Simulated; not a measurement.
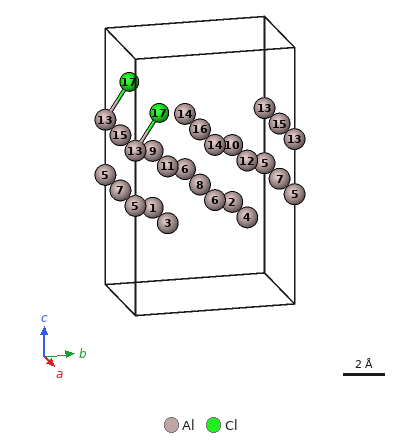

Figure 1. The input geometry (ball-and-stick view of the cell of the calculation, with the vacuum cut short, seen slightly off an axis; bonded neighbours outside the cell are drawn too; atoms are numbered from 1 in the order of the input). An atom can appear more than once, as a periodic image.

**Geometry relaxation, with input and output: Al$_{16}$Cl (part 1 of 2)**

System: Al$_{16}$Cl (slab, 17 atoms in the cell).
Method: DFT PBE, scalar-relativistic, plane waves, PAW, PAW set soft_1, no spin polarisation.

The structure derives from an entry of the Crystallography Open Database. The input holds or restrains some coordinates. Forces given for the steps count only the free coordinates. Figures and captions count atoms from 1; the log counts them from 0 in places.

**The input**
```yaml
crystal:
  lattice:
    - [5.7135165838, 0.0, 0.0]
    - [0.0, 8.0801326417, 0.0]
    - [0.0, 0.0, 19.7432787023]
  atoms:
    - { symbol: Al, position: [0.25, 0.25, 0.2026005944] }
    - { symbol: Al, position: [0.25, 0.75, 0.2026005944] }
    - { symbol: Al, position: [0.75, 0.25, 0.2026005944] }
    - { symbol: Al, position: [0.75, 0.75, 0.2026005944] }
    - { symbol: Al, position: [0.0, 0.0, 0.2749482104] }
    - { symbol: Al, position: [0.0, 0.5, 0.2749482104] }
    - { symbol: Al, position: [0.5, 0.0, 0.2749482104] }
    - { symbol: Al, position: [0.5, 0.5, 0.2749482104] }
    - { symbol: Al, position: [0.25, 0.25, 0.3495466405] }
    - { symbol: Al, position: [0.25, 0.75, 0.3495466405] }
    - { symbol: Al, position: [0.75, 0.25, 0.3495466405] }
    - { symbol: Al, position: [0.75, 0.75, 0.3495466405] }
    - { symbol: Al, position: [0.0, 0.0, 0.4175232912] }
    - { symbol: Al, position: [0.0, 0.5, 0.4175232912] }
    - { symbol: Al, position: [0.5, 0.0, 0.4175232912] }
    - { symbol: Al, position: [0.5, 0.5, 0.4175232912] }
    - { symbol: Cl, position: [0.0, 0.15, 0.5109337903] }
basis:
  ecutwfc: 420
kpoints:
  mp_grid: { grid: [5, 4, 1] }
hamiltonian:
  xc: pbe
  pseudopotentials: { kind: paw, paw: { folder: soft_1 } }
scf:
  occupations: { method: gaussian, width: 0.1 }
output:
  forces: true
  eigenvalues: true
  write_density: true
  write_potential: true
  elf: true
  volumetric_format: npy
relax:
  adjacent_minimum: "off"
  f_tol: 0.025
  max_steps: 16
  constraints:
    - { sites: [0, 1, 2, 3, 4, 5, 6, 7, 8, 9, 10, 11, 12, 13, 14, 15] }
    - { sites: [16], fix: xy }
efield:
  axis: 3
  dipole_correction: true
  ramp_width: 0.04
```

Command:
```bash
dft run input.yaml --threads 2 --pin off --max-ram 6144MiB --backend cpu --events-out ev --progress --plain --runs-dir out
```

**Output**
```
Engine: dft, x86_64-unknown-linux-gnu
Pseudopotentials: kind: paw
Pseudopotential: Al, paw, valence charge 3, recommended cutoff 420 eV (normal), [file]
Pseudopotential: Cl, paw, valence charge 7, recommended cutoff 420 eV (normal), [file]
Functional definition: PBE
  parameter kappa = 0.804
  parameter beta = 0.06672455060314922
  exchange = pbe_x(kappa = kappa, mu = beta*pi^2/3)
  correlation = pbe_c(beta = beta)
Crystal: 17 atoms, lattice volume = 911.468 Å³
Basis set: ecut = 420 eV, 17897 PW (Γ), exchange–correlation on 80×120×270 points (8 copies of the dense FFT grid, shifted against one another)
Bands: 45, of which v1, the nominal top of the filled ones, is band 28 counted from 1 (27 counted from 0)
Symmetry: 2 space group operations
Space group: Pm (ITA 6), of the structure as read, at distance tolerance 9.7e-5 Å
k-points: 9 of 20 (time reversal used)
Non-local potential: Al, projectors of the file, l = 0: 2, l = 1: 2, l = 2: 1
Non-local potential: Cl, projectors of the file, l = 0: 2, l = 1: 2, l = 2: 1
PAW form: soft (Blöchl's): semilocal exchange-correlation on the pseudo side does not see the compensation charge
PAW one-centre angular grid: Al, 110 points (default); XC on 64 Gauss nodes
PAW one-centre angular grid: Cl, 110 points (default); XC on 64 Gauss nodes
Initial density: superposition of atomic densities (neutral atoms: chi_scale 0, normalization atom)
Initial wavefunctions: pseudopotential atomic-orbital guess
Functional: x = pbe(κ = 0.804, μ = 0.2195149727645171), c = pbe(β = 0.06672455060314922)
SCF iter   1: F=—  HF=-9679.003300 eV  |F-HF|=—  |Δ(HF+E_count)|=         —  Δρ=1.70e-2  dr2=1.42e1  ethr=3.10e-3  p=-0.000 e·Å  D=-1.83e-7 V/Å  ΔV_dip=0.00 eV  dr2_dipole=3.71e-1  V_vac-E_F(+/−)=6.26/6.26 eV  ⟨swp⟩=9.1  Hψ=2444  notcnv=0
efield: sawtooth ramp at fractional position 0.8368 (placed from the atoms, in the widest stretch of the axis that holds none; the zero of the levels goes with the place), width 0.0400; the density the first Hamiltonian is built on has a dipole p = -0.000 e·Å; the dipole correction subtracts the counter field D = -1.83e-7 V/Å, which shifts the + side's vacuum level by +0.00 eV against the − side's; the planar-averaged density in the ramp window peaks in size at 1.4e-7 e/Å³
preconditioner: auto → LDOS  [metal: Δε(μ)=0.053 eV  Ē_g=6.254 eV  σ=0.100 eV  W_gap=0.29  n_scr=84 (ndim 8)  ℏωp=9.0 eV  f_vac=0.505  D(μ)=8.32/eV (n_scr^D=32)  β→1.0]
SCF iter   2: F=—  HF=-9676.219006 eV  |F-HF|=—  |Δ(HF+E_count)|=    2.78e0  Δρ=8.17e-3  dr2=1.26e0  ethr=3.10e-3  p=-0.118 e·Å  D=-2.35e-2 V/Å  ΔV_dip=0.46 eV  dr2_dipole=1.48e-2  V_vac-E_F(+/−)=4.58/4.12 eV  ⟨swp⟩=3.6  Hψ=916  notcnv=0  defer=86
SCF iter   3: F=—  HF=-9676.162684 eV  |F-HF|=—  |Δ(HF+E_count)|=   5.63e-2  Δρ=1.72e-3  dr2=8.95e-2  ethr=2.30e-3  p=-0.172 e·Å  D=-3.41e-2 V/Å  ΔV_dip=0.67 eV  dr2_dipole=9.39e-4  V_vac-E_F(+/−)=5.03/4.35 eV  ⟨swp⟩=2.4  Hψ=725  notcnv=0  defer=78
SCF iter   4: F=—  HF=-9676.148496 eV  |F-HF|=—  |Δ(HF+E_count)|=   1.42e-2  Δρ=6.90e-4  dr2=8.17e-3  ethr=1.63e-4  p=-0.160 e·Å  D=-3.17e-2 V/Å  ΔV_dip=0.63 eV  dr2_dipole=3.92e-5  V_vac-E_F(+/−)=4.83/4.20 eV  ⟨swp⟩=2.6  Hψ=710  notcnv=0  defer=70
SCF iter   5: F=—  HF=-9676.146988 eV  |F-HF|=—  |Δ(HF+E_count)|=   1.51e-3  Δρ=2.38e-4  dr2=9.59e-4  ethr=1.49e-5  p=-0.174 e·Å  D=-3.45e-2 V/Å  ΔV_dip=0.68 eV  dr2_dipole=4.61e-5  V_vac-E_F(+/−)=4.85/4.17 eV  ⟨swp⟩=3.0  Hψ=677  notcnv=0  defer=70
SCF iter   6: F=—  HF=-9676.147016 eV  |F-HF|=—  |Δ(HF+E_count)|=   2.84e-5  Δρ=6.98e-5  dr2=1.16e-4  ethr=1.74e-6  p=-0.172 e·Å  D=-3.42e-2 V/Å  ΔV_dip=0.67 eV  dr2_dipole=7.23e-6  V_vac-E_F(+/−)=4.83/4.16 eV  ⟨swp⟩=2.1  Hψ=574  notcnv=0  defer=70
SCF iter   7: F=-9676.147039 eV  HF=-9676.147037 eV  |F-HF|=1.14e-6  |Δ(HF+E_count)|=   2.14e-5  Δρ=1.64e-5  dr2=5.12e-6  ethr=2.84e-8  p=-0.172 e·Å  D=-3.42e-2 V/Å  ΔV_dip=0.68 eV  dr2_dipole=6.95e-8  V_vac-E_F(+/−)=4.83/4.15 eV  ⟨swp⟩=30.9  Hψ=5331  notcnv=0
SCF 1 converged in 7 iterations: F = -9676.147039 eV  dr2 = 5.12e-6
  greatest PAW one-centre occupation: 0.907 electrons in one spin orbital (limit 2), on the Cl atom at site 16 (counted from 0), in its partial waves of l = 0
relax step   1: F+E_penalty+E_count = -9676.14703860 eV  Δ(F+E_penalty+E_count) = +0.000e0 eV  max|allowed force component| = 3.729e-1 eV/Å  Δτ_max = 0.0000 Å  (7 SCF iters, dr2 threshold 1.56e-5 eV, accepted)
Initial density: handed on by an earlier stage of this run
Initial wavefunctions: those handed on with the density
iter 1 solved again at ethr=5.97e-6 eV; its pass at ethr=3.10e-3 eV (dr2=3.28e-3 eV) is discarded
SCF iter   1: F=—  HF=-9676.155858 eV  |F-HF|=—  |Δ(HF+E_count)|=         —  Δρ=3.88e-4  dr2=3.71e-3  ethr=5.97e-6  p=-0.172 e·Å  D=-3.42e-2 V/Å  ΔV_dip=0.68 eV  dr2_dipole=7.15e-4  V_vac-E_F(+/−)=4.83/4.16 eV  ⟨swp⟩=2.4  Hψ=1206  notcnv=0  defer=31
efield: sawtooth ramp at fractional position 0.8368 (handed on by an earlier solve), width 0.0400; the density the first Hamiltonian is built on has a dipole p = -0.172 e·Å; the dipole correction subtracts the counter field D = -3.42e-2 V/Å, which shifts the + side's vacuum level by +0.68 eV against the − side's; the planar-averaged density in the ramp window peaks in size at 2.0e-6 e/Å³
preconditioner: auto → LDOS  [metal: Δε(μ)=0.030 eV  Ē_g=6.023 eV  σ=0.100 eV  W_gap=0.17  n_scr=84 (ndim 8)  ℏωp=9.0 eV  f_vac=0.525  D(μ)=6.78/eV (n_scr^D=22)  β→1.0]
SCF iter   2: F=—  HF=-9676.155445 eV  |F-HF|=—  |Δ(HF+E_count)|=   4.12e-4  Δρ=3.32e-4  dr2=1.96e-3  ethr=5.97e-6  p=-0.190 e·Å  D=-3.77e-2 V/Å  ΔV_dip=0.74 eV  dr2_dipole=4.32e-5  V_vac-E_F(+/−)=4.90/4.15 eV  ⟨swp⟩=2.9  Hψ=620  notcnv=0  defer=31
SCF iter   3: F=—  HF=-9676.154847 eV  |F-HF|=—  |Δ(HF+E_count)|=   5.98e-4  Δρ=6.92e-5  dr2=9.07e-5  ethr=3.56e-6  p=-0.184 e·Å  D=-3.65e-2 V/Å  ΔV_dip=0.72 eV  dr2_dipole=7.94e-6  V_vac-E_F(+/−)=4.87/4.15 eV  ⟨swp⟩=2.4  Hψ=595  notcnv=0  defer=31
SCF iter   4: F=-9676.154820 eV  HF=-9676.154820 eV  |F-HF|=5.52e-7  |Δ(HF+E_count)|=   2.72e-5  Δρ=1.01e-5  dr2=2.32e-6  ethr=1.58e-8  p=-0.186 e·Å  D=-3.68e-2 V/Å  ΔV_dip=0.73 eV  dr2_dipole=1.69e-10  V_vac-E_F(+/−)=4.88/4.15 eV  ⟨swp⟩=22.7  Hψ=4704  notcnv=0
SCF 2 converged in 4 iterations: F = -9676.154820 eV  dr2 = 2.32e-6
relax step   2: F+E_penalty+E_count = -9676.15481956 eV  Δ(F+E_penalty+E_count) = -7.781e-3 eV  max|allowed force component| = 1.556e-1 eV/Å  Δτ_max = 0.0296 Å  (4 SCF iters, dr2 threshold 8.69e-6 eV, accepted)
SCF iter   1: F=—  HF=-9676.157202 eV  |F-HF|=—  |Δ(HF+E_count)|=         —  Δρ=2.89e-4  dr2=2.10e-3  ethr=3.64e-5  p=-0.186 e·Å  D=-3.68e-2 V/Å  ΔV_dip=0.73 eV  dr2_dipole=3.84e-4  V_vac-E_F(+/−)=4.88/4.16 eV  ⟨swp⟩=2.2  Hψ=799  notcnv=0  defer=5
efield: sawtooth ramp at fractional position 0.8368 (handed on by an earlier solve), width 0.0400; the density the first Hamiltonian is built on has a dipole p = -0.186 e·Å; the dipole correction subtracts the counter field D = -3.68e-2 V/Å, which shifts the + side's vacuum level by +0.73 eV against the − side's; the planar-averaged density in the ramp window peaks in size at 2.0e-6 e/Å³
preconditioner: auto → LDOS  [metal: Δε(μ)=0.028 eV  Ē_g=6.014 eV  σ=0.100 eV  W_gap=0.16  n_scr=84 (ndim 8)  ℏωp=9.0 eV  f_vac=0.525  D(μ)=6.81/eV (n_scr^D=22)  β→1.0]
SCF iter   2: F=—  HF=-9676.156974 eV  |F-HF|=—  |Δ(HF+E_count)|=   2.29e-4  Δρ=2.46e-4  dr2=1.07e-3  ethr=3.82e-6  p=-0.198 e·Å  D=-3.94e-2 V/Å  ΔV_dip=0.78 eV  dr2_dipole=1.86e-5  V_vac-E_F(+/−)=4.93/4.16 eV  ⟨swp⟩=3.0  Hψ=785  notcnv=0  defer=5
SCF iter   3: F=—  HF=-9676.156571 eV  |F-HF|=—  |Δ(HF+E_count)|=   4.03e-4  Δρ=5.46e-5  dr2=5.49e-5  ethr=1.94e-6  p=-0.194 e·Å  D=-3.86e-2 V/Å  ΔV_dip=0.76 eV  dr2_dipole=3.39e-6  V_vac-E_F(+/−)=4.92/4.15 eV  ⟨swp⟩=2.2  Hψ=604  notcnv=0  defer=5
SCF iter   4: F=—  HF=-9676.156555 eV  |F-HF|=—  |Δ(HF+E_count)|=   1.60e-5  Δρ=8.51e-6  dr2=1.63e-6  ethr=9.98e-8  p=-0.195 e·Å  D=-3.88e-2 V/Å  ΔV_dip=0.77 eV  dr2_dipole=1.02e-8  V_vac-E_F(+/−)=4.92/4.15 eV  ⟨swp⟩=2.9  Hψ=635  notcnv=0  defer=5
SCF iter   5: F=-9676.156555 eV  HF=-9676.156555 eV  |F-HF|=2.19e-8  |Δ(HF+E_count)|=   3.93e-7  Δρ=2.87e-6  dr2=1.71e-7  ethr=2.75e-9  p=-0.196 e·Å  D=-3.88e-2 V/Å  ΔV_dip=0.77 eV  dr2_dipole=2.83e-9  V_vac-E_F(+/−)=4.92/4.15 eV  ⟨swp⟩=22.0  Hψ=4095  notcnv=0
SCF 3 converged in 5 iterations: F = -9676.156555 eV  dr2 = 1.71e-7
relax step   3: F+E_penalty+E_count = -9676.15655535 eV  Δ(F+E_penalty+E_count) = -1.736e-3 eV  max|allowed force component| = 6.156e-3 eV/Å  Δτ_max = 0.0218 Å  (5 SCF iters, dr2 threshold 1.51e-6 eV, accepted)
iter 1 solved again at ethr=3.04e-10 eV; its pass at ethr=3.10e-3 eV (dr2=1.67e-7 eV) is discarded
SCF iter   1: F=—  HF=-9676.156630 eV  |F-HF|=—  |Δ(HF+E_count)|=         —  Δρ=3.16e-6  dr2=1.70e-7  ethr=3.04e-10  p=-0.196 e·Å  D=-3.88e-2 V/Å  ΔV_dip=0.77 eV  dr2_dipole=5.03e-10  V_vac-E_F(+/−)=4.92/4.15 eV  ⟨swp⟩=1.0  Hψ=1026  notcnv=0
efield: sawtooth ramp at fractional position 0.8368 (handed on by an earlier solve), width 0.0400; the density the first Hamiltonian is built on has a dipole p = -0.196 e·Å; the dipole correction subtracts the counter field D = -3.88e-2 V/Å, which shifts the + side's vacuum level by +0.77 eV against the − side's; the planar-averaged density in the ramp window peaks in size at 2.0e-6 e/Å³
preconditioner: auto → LDOS  [metal: Δε(μ)=0.029 eV  Ē_g=6.011 eV  σ=0.100 eV  W_gap=0.16  n_scr=84 (ndim 8)  ℏωp=9.0 eV  f_vac=0.525  D(μ)=6.82/eV (n_scr^D=22)  β→1.0]
SCF iter   2: F=—  HF=-9676.156555 eV  |F-HF|=—  |Δ(HF+E_count)|=   7.46e-5  Δρ=2.08e-6  dr2=1.06e-7  ethr=3.04e-10  p=-0.196 e·Å  D=-3.88e-2 V/Å  ΔV_dip=0.77 eV  dr2_dipole=2.71e-9  V_vac-E_F(+/−)=4.92/4.15 eV  ⟨swp⟩=2.0  Hψ=589  notcnv=0
SCF iter   3: F=-9676.156555 eV  HF=-9676.156555 eV  |F-HF|=1.43e-9  |Δ(HF+E_count)|=   1.95e-8  Δρ=7.81e-7  dr2=1.07e-8  ethr=1.82e-10  p=-0.196 e·Å  D=-3.88e-2 V/Å  ΔV_dip=0.77 eV  dr2_dipole=8.67e-10  V_vac-E_F(+/−)=4.92/4.15 eV  ⟨swp⟩=11.0  Hψ=2685  notcnv=0
SCF 4 converged in 3 iterations: F = -9676.156555 eV  dr2 = 1.07e-8
relax step   4: F+E_penalty+E_count = -9676.15655542 eV  Δ(F+E_penalty+E_count) = -7.574e-8 eV  max|allowed force component| = 6.119e-3 eV/Å  Δτ_max = 0.0000 Å  (3 SCF iters, accepted)
```

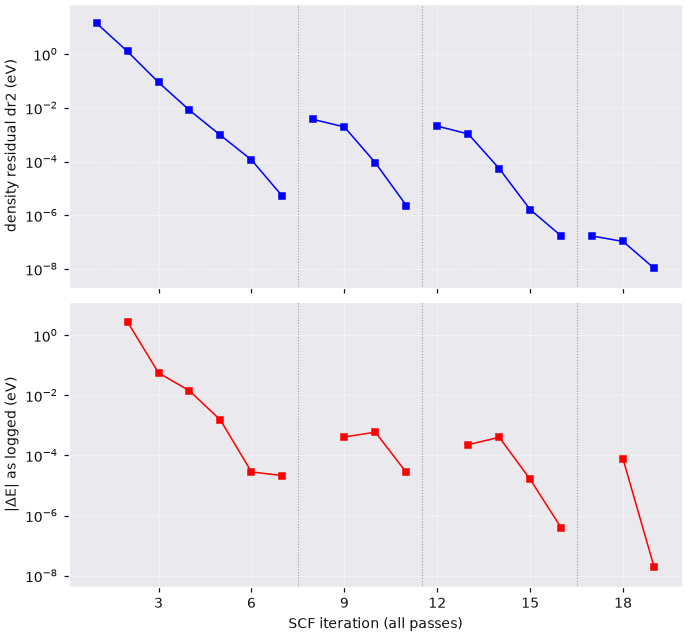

Figure 2. Convergence of the self-consistent field: density residual dr2 and size of the energy change against the SCF iteration. The dotted lines part the SCF passes of the relaxation: geometry steps, rejected trials and re-solves on a re-selected basis. The passes take 7, 4, 5 and 3 iterations.

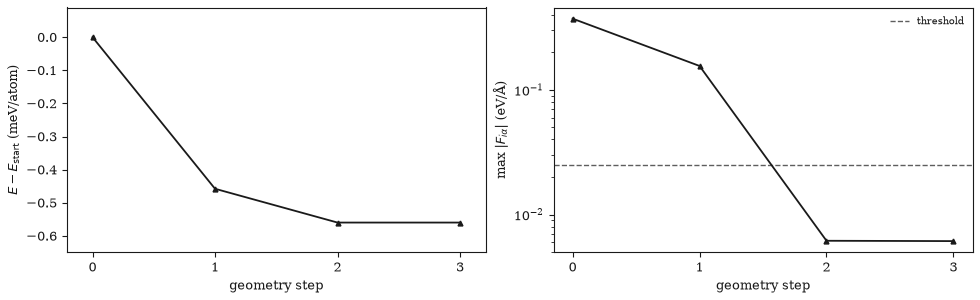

Figure 3. Progress of the restrained relaxation, step by step (the first geometry is step 0 here and step 1 in the log).

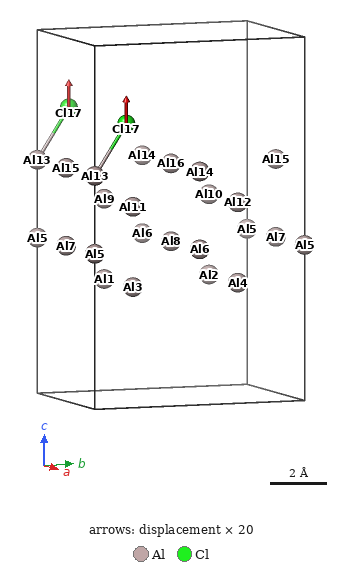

Figure 4. The starting structure with the displacements as red arrows, magnified 20 times (ball-and-stick view of the cell of the calculation, with the vacuum cut short, seen slightly off an axis). The largest move is that of Cl17, 0.051 Å. Al stays in place. The cell stays as it was. Distances before and after: Al13–Cl17 2.207 → 2.250 Å. The energy falls by 0.6 meV per atom in 3 geometry steps. Largest force component: 0.37 eV/Å at the start, 0.0061 eV/Å at the end. (Atoms are counted from 1 in the order of the input.)

```
WARN: The output density's exchange-correlation potential varies sharply where the density is thin. Do not read a vacuum level from v_tot or v_xc, or from such a field of the output density. On a cell that repeats whose density bears no net charge and no dipole along the vacuum's axis use v_es (v_loc + v_h of the components); under efield.dipole_correction with no amplitude use v_es + v_field, which holds any external_charges[].barrier, or the levels of the report's work_function block, which leave it out; under a non-zero efield.amplitude the vacuum is tilted and has no level; on a cell that repeats and bears such a dipole with no correction it is tilted too, and efield.dipole_correction with no amplitude gives each side of its ramp a level where efield: is served; in a cell that repeats whose density bears a net charge (total_charge, or a fill off its count) it is curved and has none; of a slab under crystal.periodic whose density bears no net charge use v_es, which has a level on each side, short of where the two are joined; of another it falls or rises all the way out and has none; of a slab beside external_charges read slab_vacuum_level instead, which it has where they leave it neutral. The grid or the basis barely resolves most such structure, and the values can differ between equally converged runs; as a rule a tighter scf.convergence.dr2_threshold does not remove it. Where the density itself ripples (under the LDA too) a higher basis.ecutwfc lessens it. The files hold the spikes' plane waves up to the density's cutoff. Files: v_tot_of_output_density and the like, and their columns of v_z.tsv (output.write_potential); v_xc_of_output_density and the like, and their columns of v_comp_z.tsv (output.write_potential_components). Measured: with its Gaussian average of σ = 0.25 Å subtracted twice, the exchange-correlation potential is over 0.1 eV at 56 of the grid points where the equally averaged density (valence and model cores) is under 1e-3 e/Å³, and 0.263 eV at the most among them, at an averaged density of 8.4e-4 e/Å³. The input density's (outcome.potential() and, of a run that writes arrays, v_tot and v_xc) is over 0.1 eV, so measured, at 56 points of its own thin density, 0.263 eV at the most. See output.write_potential in the manual, Limitations
SCF converged after 3 iterations
Free energy (F): -9676.156555 eV
Harris-Foulkes:  -9676.156555 eV  (|F-HF|=1.43e-9)
```

The PBE relaxation behind this (17 atoms in its input) took 64 s on 2 threads of Intel Xeon Platinum 8488C (Sapphire Rapids), with a peak memory of 1.1 GiB. The host was shared, and the program was a development build.
